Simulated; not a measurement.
# Pb: vibrational heat capacity

Lead (Pb), cubic, space group Fm3̄m (No. 225); a = 4.888 Å. The phonons behind the curve were computed with LDA by density-functional perturbation theory on 4 × 4 × 4 wavevectors (a plane-wave cutoff of 653 eV and 12 × 12 × 12 k-points), at the computed lattice constants.

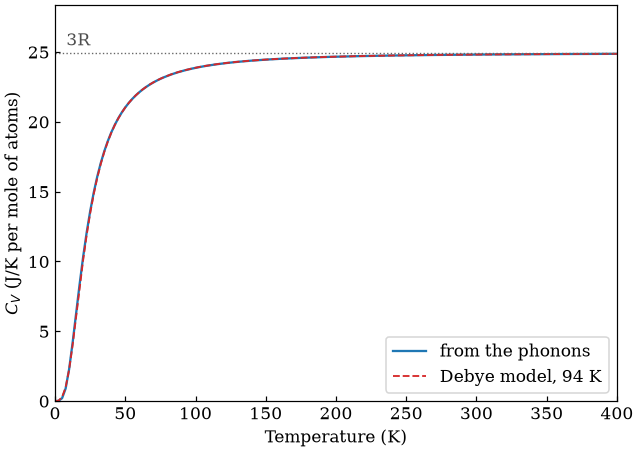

At 300 K the heat capacity is 24.8 J/K per mole of atoms, 100 % of the classical 3R = 24.9. Half of 3R is reached at 23 K and 90 % at 64 K. The highest phonon frequency is 74 cm⁻¹, which corresponds to 107 K: far below that temperature the stiffest modes are hardly excited. The dashed line is a Debye model with 94 K, taken from the second moment of the spectrum. It departs most near 18 K, where it is 0.3 J/K lower than the sum over the computed modes. All of this is harmonic, at constant volume.

Measured cost: 93 s on 2 threads of Arm Neoverse V2, shared host (DFPT phonons, LDA, Pb, 1 atom, k-mesh 12×12×12, cutoff 653.1 eV, q-mesh 4×4×4).
